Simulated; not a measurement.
# Ge: energies, forces and stress near the listed structure

Aim: see how energy, forces, stress and gap of Ge answer to swapped elements, distortions that keep the symmetry. Nothing is relaxed unless a step says so.

Program: an electronic-structure code. Level of theory: DFT PBE, scalar-relativistic, plane waves, PAW. These are calculated values, not measurements.

1 further run of the same task is left out (set aside as unsound or not needed).

## (1) The structure to begin with

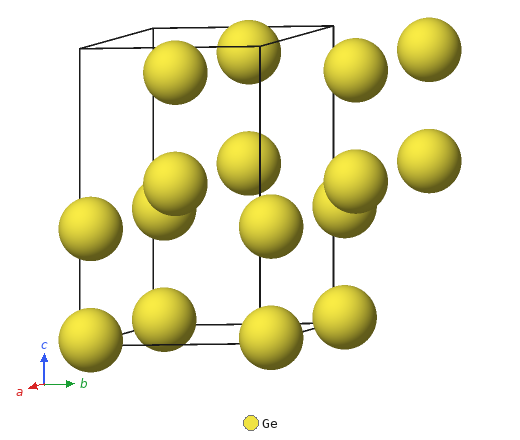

Start, viewed slightly off an axis; germanium yellow. 2×2×1 cells are drawn.

As a file:

```
CELL_PARAMETERS angstrom
3.99759 0.00000 0.00000
-1.99879 3.46201 0.00000
0.00000 0.00000 6.59938
ATOMIC_POSITIONS crystal
Ge 0.66667 0.33333 0.06290
Ge 0.33333 0.66667 0.56290
Ge 0.66667 0.33333 0.43710
Ge 0.33333 0.66667 0.93710
```

The structure comes from the Materials Project (structure only).

## (2) One element swapped, cell strained: Ge → C, first probe

The change: C takes all sites of Ge, and lengths are scaled by 0.780 as a first guess of the size; strain xx, yy, zz, yz, xz, xy = -2.1, -2.1, +0.9, +0.0, +0.0, +0.0 %; atoms moved by 0.03 Å root mean square, at most 0.03 Å.

input.yaml reads:

```yaml
crystal:
  lattice:
    - [3.053634299, 0.0, 0.0]
    - [-1.5268171495, 2.6445248768, 0.0]
    - [0.0, 0.0, 5.1954896389]
  atoms:
    - { symbol: C, position: [0.6666666667, 0.3333333333, 0.058355367] }
    - { symbol: C, position: [0.3333333333, 0.6666666667, 0.558355367] }
    - { symbol: C, position: [0.6666666667, 0.3333333333, 0.441644633] }
    - { symbol: C, position: [0.3333333333, 0.6666666667, 0.941644633] }
basis:
  ecutwfc: 420
kpoints:
  mp_grid: { grid: [6, 6, 4] }
hamiltonian:
  xc: pbe
scf:
  occupations: { method: gaussian, width: 0.1 }
output:
  forces: true
  stress: true
  eigenvalues: true
```

On the command line:

```sh
$ dft run input.yaml --threads 1 --pin off --max-ram 1331MiB --backend cpu --events-out ev --progress --plain --runs-dir out
```

Output, shortened:

```text
[...]
SCF converged after 6 iterations
Free energy (F): -995.375009 eV
[...]
E sigma→0 (E₀):  -995.375009 eV
Fermi energy:    5.806872 eV
[...]
--- Forces (eV/Å), atoms counted from 1 ---
  atom   1  C     -0.00000000     0.00000000    -0.25067706
  atom   2  C     -0.00000000    -0.00000000    -0.25067706
  atom   3  C      0.00000000     0.00000000     0.25067706
  atom   4  C      0.00000000    -0.00000000     0.25067706
[...]
--- Stress (GPa, compression-positive) ---
      -77.575818      -0.000000       0.000000
        0.000000     -77.575818      -0.000000
        0.000000      -0.000000     -73.342629
  P = ⅓ Tr σ = -76.1648 GPa (-761.648 kbar)
--- Band table (eV; the first three rows and the last of 21) ---
  k-point 0: bands = ["-10.2946", "-7.7011", "-3.2967", "3.1171", "3.1171", "4.4739", "4.4739", "5.0311", "6.5826", "6.9029", "8.3960", "8.8007"]
[...]
```

It took 0.4 s on 1 thread of an x86-64 CPU, shared host; peak memory 0.36 GiB.

## (3) One element swapped, cell strained: Ge → C

Edit input.yaml of step 2 so:

```diff
@@ -13,3 +13,3 @@
 kpoints:
-  mp_grid: { grid: [6, 6, 4] }
+  mp_grid: { grid: [12, 12, 6] }
 hamiltonian:
@@ -17,3 +17,3 @@
 scf:
-  occupations: { method: gaussian, width: 0.1 }
+  occupations: { method: gaussian, width: 0.02 }
 output:
```

On the command line:

```sh
$ dft run input.yaml --threads 1 --pin off --max-ram 1331MiB --backend cpu --events-out ev --progress --plain --runs-dir out
```

Output, shortened:

```text
Warning: RAYON_NUM_THREADS=1 ignored (pool sized by the plan → 1); use --threads N
[...]
Pseudopotentials: kind: paw
Pseudopotential: C, paw, valence charge 4, recommended cutoff 420 eV (normal), C.paw
Functional definition: PBE
[...]
Crystal: 4 atoms, lattice volume = 41.956 Å³
Basis set: ecut = 420 eV, 809 PW (Γ), exchange–correlation on 48×48×72 points (8 copies of the dense FFT grid, shifted against one another)
Bands: 12, of which v1, the nominal top of the filled ones, is band 8 counted from 1 (7 counted from 0)
Symmetry: 24 space group operations
Space group: P63/mmc (ITA 194), of the structure as read, at distance tolerance 3.5e-5 Å
k-points: 76 of 864
[...]
SCF iter   1: F=—  HF=-995.386471 eV  |F-HF|=—  |Δ(HF+E_count)|=         —  Δρ=2.71e-3  dr2=1.98e-3  ethr=1.77e-3  ⟨swp⟩=4.2  Hψ=4340  notcnv=0
[...]
SCF iter   6: F=-995.387968 eV  HF=-995.387968 eV  |F-HF|=9.46e-11  |Δ(HF+E_count)|=   1.08e-9  Δρ=5.60e-7  dr2=7.23e-11  ethr=2.65e-11  ⟨swp⟩=1.6  Hψ=2779  notcnv=0
[...]
SCF converged after 6 iterations
Free energy (F): -995.387968 eV
[...]
E sigma→0 (E₀):  -995.387968 eV
Fermi energy:    5.803923 eV
[...]
--- Forces (eV/Å), atoms counted from 1 ---
  atom   1  C      0.00000000     0.00000000    -0.25890704
  atom   2  C     -0.00000000    -0.00000000    -0.25890704
  atom   3  C     -0.00000000     0.00000000     0.25890704
  atom   4  C     -0.00000000    -0.00000000     0.25890704
[...]
--- Stress (GPa, compression-positive) ---
      -77.562661       0.000000       0.000000
       -0.000000     -77.562661      -0.000000
        0.000000      -0.000000     -73.069356
  P = ⅓ Tr σ = -76.0649 GPa (-760.649 kbar)
--- Band table (eV; the first three rows and the last of 76) ---
  k-point 0: bands = ["-10.2962", "-7.7024", "-3.2994", "3.1152", "3.1152", "4.4719", "4.4719", "5.0286", "6.5793", "6.9022", "8.3955", "8.7987"]
[...]
```

It took 0.95 s on 1 thread of an x86-64 CPU, shared host; peak memory 0.39 GiB.

## (4) Variant: scf.algorithm density_mixing, accuracy high, ecutwfc left out

Edit input.yaml of step 3 so:

```diff
@@ -10,4 +10,2 @@
     - { symbol: C, position: [0.3333333333, 0.6666666667, 0.941644633] }
-basis:
-  ecutwfc: 420
 kpoints:
@@ -18,5 +16,7 @@
   occupations: { method: gaussian, width: 0.02 }
+  algorithm: density_mixing
 output:
   forces: true
+  eigenvalues: true
   stress: true
-  eigenvalues: true
+accuracy: high
```

On the command line:

```sh
$ dft run input.yaml --threads 1 --pin off --max-ram 1331MiB --backend cpu --events-out ev --progress --plain --runs-dir out
```

Output:

```text
Warning: RAYON_NUM_THREADS=1 ignored (pool sized by the plan → 1); use --threads N
Engine: dft, x86_64-unknown-linux-gnu
[... 3 set-up lines as earlier in the session ...]
  parameter kappa = 0.804
  parameter beta = 0.06672455060314922
  exchange = pbe_x(kappa = kappa, mu = beta*pi^2/3)
  correlation = pbe_c(beta = beta)
Crystal: 4 atoms, lattice volume = 41.956 Å³
Basis set: ecut = 420 eV, 809 PW (Γ), exchange–correlation on 50×50×90 points (8 copies of the dense FFT grid, shifted against one another)
Bands: 12, of which v1, the nominal top of the filled ones, is band 8 counted from 1 (7 counted from 0)
[... 2 set-up lines as earlier in the session ...]
k-points: 76 of 864
Non-local potential: C, projectors of the file, l = 0: 2, l = 1: 2, l = 2: 1
PAW form: soft (Blöchl's): semilocal exchange-correlation on the pseudo side does not see the compensation charge
PAW one-centre angular grid: C, 110 points (default); XC on 64 Gauss nodes
Initial density: superposition of atomic densities (neutral atoms: chi_scale 0, normalization atom), corrected by the library's trained network
Initial wavefunctions: pseudopotential atomic-orbital guess
Functional: x = pbe(κ = 0.804, μ = 0.2195149727645171), c = pbe(β = 0.06672455060314922)
SCF iter   1: F=—  HF=-995.386538 eV  |F-HF|=—  |Δ(HF+E_count)|=         —  Δρ=2.70e-3  dr2=1.97e-3  ethr=1.77e-3  ⟨swp⟩=4.2  Hψ=4348  notcnv=0
preconditioner: auto → none  [insulator: Δε(μ)=1.553 eV  Ē_g=10.588 eV  σ=0.020 eV  W_gap=1.00  n_scr=2 (ndim 8)  ℏωp=22.9 eV  f_vac=0.003  D(μ)=0.00/eV (n_scr^D=0)  ε∞_Penn≈5.7]
SCF iter   2: F=—  HF=-995.386791 eV  |F-HF|=—  |Δ(HF+E_count)|=   2.53e-4  Δρ=1.32e-3  dr2=3.90e-4  ethr=1.23e-5  ⟨swp⟩=2.2  Hψ=2396  notcnv=0
SCF iter   3: F=—  HF=-995.387942 eV  |F-HF|=—  |Δ(HF+E_count)|=   1.15e-3  Δρ=1.40e-4  dr2=6.52e-6  ethr=2.44e-6  ⟨swp⟩=2.0  Hψ=1818  notcnv=0
SCF iter   4: F=—  HF=-995.387967 eV  |F-HF|=—  |Δ(HF+E_count)|=   2.48e-5  Δρ=2.98e-5  dr2=2.88e-7  ethr=4.08e-8  ⟨swp⟩=2.0  Hψ=1510  notcnv=0
iter 5 did not close the SCF: its close was put off for the readings that it lacked (scf_convergence_deferred on its scf_iter line)
SCF iter   5: F=-995.387968 eV  HF=-995.387968 eV  |F-HF|=7.15e-10  |Δ(HF+E_count)|=   7.48e-7  Δρ=3.80e-6  dr2=4.79e-9  ethr=1.80e-9  ⟨swp⟩=2.0  Hψ=1520  notcnv=0
iter 6 met the thresholds in force, and the SCF goes on for the forces or the stress (scf.convergence.dr2_threshold)
SCF iter   6: F=-995.387968 eV  HF=-995.387968 eV  |F-HF|=1.02e-10  |Δ(HF+E_count)|=   1.55e-9  Δρ=6.01e-7  dr2=8.07e-11  ethr=3.00e-11  ⟨swp⟩=1.6  Hψ=2775  notcnv=0
SCF iter   7: F=-995.387968 eV  HF=-995.387968 eV  |F-HF|=5.68e-13  |Δ(HF+E_count)|=  1.13e-10  Δρ=3.05e-8  dr2=1.84e-13  ethr=1.00e-12  ⟨swp⟩=4.0  Hψ=2983  notcnv=0
SCF 1 converged in 7 iterations: F = -995.387968 eV  dr2 = 1.84e-13
SCF converged after 7 iterations
Free energy (F): -995.387968 eV
Harris-Foulkes:  -995.387968 eV  (|F-HF|=5.68e-13)
Internal energy: -995.387968 eV  (E = F + TS)
E sigma→0 (E₀):  -995.387968 eV
Fermi energy:    5.803918 eV
--- Per-component energies (eV) ---
  E_band       = -23.658223
  E_kinetic    = 305.393330
  E_local      = -344.342500  (includes V_loc(G=0)·N_el)
  E_nonlocal   = 101.688274
  E_hartree    = 75.853648
  E_xc         = -177.119921
  E_vxc        = -218.297119  (∫ρ·V_xc dr)
  E_paw        = -391.375188  (= ΣΔE_a)
  E_vpaw       = -19.807530  (= ΣTr[D̂ρ^β])
  E_aug_tail   = 0.000021  (compensation charges beyond the density's cutoff)
  E_ewald      = -565.485632
  E_smearing   = -0.000000  (= −TS)
  E_closure    = -0.000000  (closes the sum)
  Σ components = -995.387968   (vs F -995.387968, Δ=0.00e0)
--- Forces (eV/Å), atoms counted from 1 ---
  atom   1  C     -0.00000000     0.00000000    -0.25890814
  atom   2  C     -0.00000000    -0.00000000    -0.25890814
  atom   3  C      0.00000000     0.00000000     0.25890814
  atom   4  C      0.00000000    -0.00000000     0.25890814
  max |Σ_I F_I| component: 0.00e0 eV/Å
--- Stress (GPa, compression-positive) ---
      -77.562684       0.000000       0.000000
        0.000000     -77.562684      -0.000000
        0.000000      -0.000000     -73.069364
  P = ⅓ Tr σ = -76.0649 GPa (-760.649 kbar)
--- Band table (eV; the first three rows and the last of 76) ---
  k-point 0: bands = ["-10.2962", "-7.7024", "-3.2994", "3.1152", "3.1152", "4.4719", "4.4719", "5.0286", "6.5793", "6.9022", "8.3955", "8.7987"]
  k-point 1: bands = ["-10.1863", "-8.0215", "-2.7778", "3.1873", "3.1873", "3.7551", "4.3513", "4.3513", "6.9739", "7.6716", "8.3672", "8.9487"]
  k-point 2: bands = ["-9.8619", "-8.6829", "-1.5171", "1.9198", "3.3933", "3.3933", "4.0541", "4.0541", "7.1806", "7.8386", "9.3346", "9.3346"]
  k-point 75: bands = ["-5.6504", "-5.6504", "-4.3071", "-4.3071", "-0.2516", "-0.2516", "2.5813", "2.5813", "7.8314", "7.8314", "11.9125", "11.9125"]
```

It took 1.1 s on 1 thread of an x86-64 CPU, shared host; peak memory 0.4 GiB.

| run | ending | energy change | pressure (GPa) | gap (eV) | force (eV/Å) | cycles | time |
| --- | --- | --- | --- | --- | --- | --- | --- |
| step 3 | converged | 0 | -76.1 | 1.55 | 0.26 | 6 | 0.95 s |
| variant | converged | 0.0 meV/atom | -76.1 | 1.55 | 0.26 | 7 | 1.1 s |

The changed input (solver and accuracy level) leaves the energy the same to the digits printed.

## (5) A distortion that keeps the symmetry

The change: strain xx, yy, zz, yz, xz, xy = -4.0, -4.0, -1.0, +0.0, +0.0, +0.0 %; atoms moved by 0.25 Å root mean square, at most 0.25 Å.

input.yaml reads:

```yaml
crystal:
  lattice:
    - [3.8378822887, 0.0, 0.0]
    - [-1.9189411444, 3.3237035587, 0.0]
    - [0.0, 0.0, 6.5337141394]
  atoms:
    - { symbol: Ge, position: [0.6666666667, 0.3333333333, 0.0250188917] }
    - { symbol: Ge, position: [0.3333333333, 0.6666666667, 0.5250188917] }
    - { symbol: Ge, position: [0.6666666667, 0.3333333333, 0.4749811083] }
    - { symbol: Ge, position: [0.3333333333, 0.6666666667, 0.9749811083] }
basis:
  ecutwfc: 420
kpoints:
  mp_grid: { grid: [12, 12, 6] }
hamiltonian:
  xc: pbe
scf:
  occupations: { method: gaussian, width: 0.1 }
output:
  forces: true
  stress: true
  eigenvalues: true
  populations: true
```

On the command line:

```sh
$ dft run input.yaml --threads 1 --pin off --max-ram 1331MiB --backend cpu --events-out ev --progress --plain --runs-dir out
```

Output, shortened:

```text
Warning: RAYON_NUM_THREADS=1 ignored (pool sized by the plan → 1); use --threads N
[...]
[... 1 set-up line as earlier in the session ...]
Pseudopotential: Ge, paw, valence charge 14, recommended cutoff 420 eV (normal), Ge.paw
[... 1 set-up line as earlier in the session ...]
[...]
Crystal: 4 atoms, lattice volume = 83.344 Å³
Basis set: ecut = 420 eV, 1629 PW (Γ), exchange–correlation on 54×54×90 points (8 copies of the dense FFT grid, shifted against one another)
Bands: 34, of which v1, the nominal top of the filled ones, is band 28 counted from 1 (27 counted from 0)
[... 1 set-up line as earlier in the session ...]
Space group: P63/mmc (ITA 194), of the structure as read, at distance tolerance 4.4e-5 Å
k-points: 76 of 864
[...]
SCF iter   1: F=—  HF=-17177.477788 eV  |F-HF|=—  |Δ(HF+E_count)|=         —  Δρ=1.78e-3  dr2=1.70e-3  ethr=1.77e-3  ⟨swp⟩=5.8  Hψ=9956  notcnv=0
[...]
SCF iter   6: F=-17177.475451 eV  HF=-17177.475451 eV  |F-HF|=7.45e-8  |Δ(HF+E_count)|=   1.38e-7  Δρ=9.26e-6  dr2=3.73e-8  ethr=1.79e-10  ⟨swp⟩=7.2  Hψ=10700  notcnv=0
[...]
SCF converged after 6 iterations
Free energy (F): -17177.475451 eV
[...]
E sigma→0 (E₀):  -17177.474323 eV
Entropy (-TS):   -0.002257 eV (-0.564 meV/atom)
Fermi energy:    10.005578 eV
[...]
--- Forces (eV/Å), atoms counted from 1 ---
  atom   1  Ge     0.00000000    -0.00000000     2.30514883
  atom   2  Ge     0.00000000     0.00000000     2.30514883
  atom   3  Ge     0.00000000    -0.00000000    -2.30514883
  atom   4  Ge     0.00000000     0.00000000    -2.30514883
[...]
--- Stress (GPa, compression-positive) ---
       26.774738       0.000000       0.000000
       -0.000000      26.774738       0.000000
        0.000000       0.000000      -0.695620
  P = ⅓ Tr σ = 17.6180 GPa (176.180 kbar)
--- Band table (eV; the first three rows and the last of 76) ---
[...]
--- Löwdin populations: 4 sites ---
  site symbol       q [e]
     0     Ge     13.9710
     1     Ge     13.9710
     2     Ge     13.9710
     3     Ge     13.9710
  spilling = 0.002070 (of n_electrons = 56.000000)
```

It took 5.6 s on 1 thread of an x86-64 CPU, shared host; peak memory 0.52 GiB.

Site by site:

| atom | Löwdin electrons |
| --- | --- |
| Ge1 | 13.97 |
| Ge2 | 13.97 |
| Ge3 | 13.97 |
| Ge4 | 13.97 |

(Part 1 of 2 ends here.)
